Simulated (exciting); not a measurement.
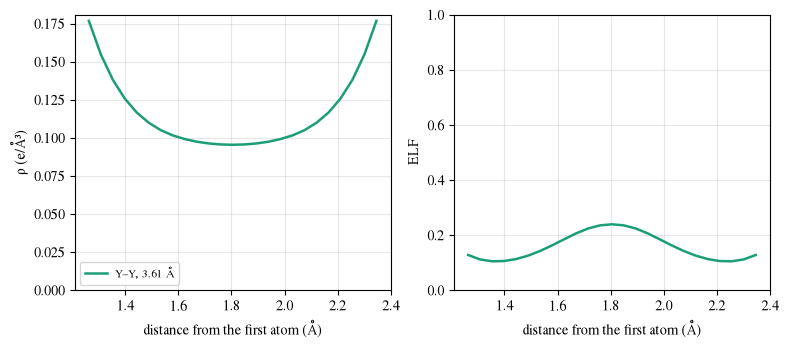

Y. Electron density and electron localisation function along straight lines between neighbouring atoms. The curves leave out the atomic cores.

Space group Fm-3m; a structure from a database of computed crystals, not necessarily the ambient phase.

All numbers below come from Kohn-Sham DFT of a periodic cell, RPBE, all-electron LAPW+lo, shipped species files (exciting sodium).

The calculation's input:

```
<input>
  <title>Y</title>
  <structure speciespath="./" tshift="false">
    <crystal scale="1">
      <basevect>0.000000000000 4.822564178161 4.822564178161</basevect>
      <basevect>4.822564178161 0.000000000000 4.822564178161</basevect>
      <basevect>4.822564178161 4.822564178161 0.000000000000</basevect>
    </crystal>
    <species speciesfile="Y.xml" rmt="2.3">
      <atom coord="0.000000000000 0.000000000000 0.000000000000"/>
    </species>
  </structure>
  <groundstate do="fromscratch" ngridk="9 9 9" rgkmax="9" gmaxvr="14" lmaxapw="10" lmaxmat="10" lmaxvr="8" stype="Gaussian" swidth="0.00183747" nempty="12" ValenceRelativity="iora*" epsengy="1e-05" epspot="1e-05" maxscl="60" tforce="true" outputlevel="normal">
    <libxc exchange="XC_GGA_X_RPBE" correlation="XC_GGA_C_PBE"/>
  </groundstate>
  <properties>
    <chargedensityplot>
      <plot3d>
        <box grid="19 19 19">
          <origin coord="0 0 0"/>
          <point coord="1 0 0"/>
          <point coord="0 1 0"/>
          <point coord="0 0 1"/>
        </box>
      </plot3d>
    </chargedensityplot>
    <elfplot>
      <plot3d>
        <box grid="19 19 19">
          <origin coord="0 0 0"/>
          <point coord="1 0 0"/>
          <point coord="0 1 0"/>
          <point coord="0 0 1"/>
        </box>
      </plot3d>
    </elfplot>
    <exccplot>
      <plot3d>
        <box grid="19 19 19">
          <origin coord="0 0 0"/>
          <point coord="1 0 0"/>
          <point coord="0 1 0"/>
          <point coord="0 0 1"/>
        </box>
      </plot3d>
    </exccplot>
  </properties>
</input>
```

Launched as:

```sh
OMP_NUM_THREADS=1 exciting_smp
```

Below, planes, directions and counts refer to the conventional cell (a = 5.10 Å, b = 5.10 Å, c = 5.10 Å, α = 90.00°, β = 90.00°, γ = 90.00°).

> What can be read from the curves?

Y–Y (3.61 Å): ρ is about 0.1 e/Å³ halfway; the ELF is about 0.25 at the midpoint; no localised pair shows between them.

The RPBE single point behind this took 38 s (wall time) on one thread of Arm Neoverse V2. The host was shared with other jobs, which can slow a run.
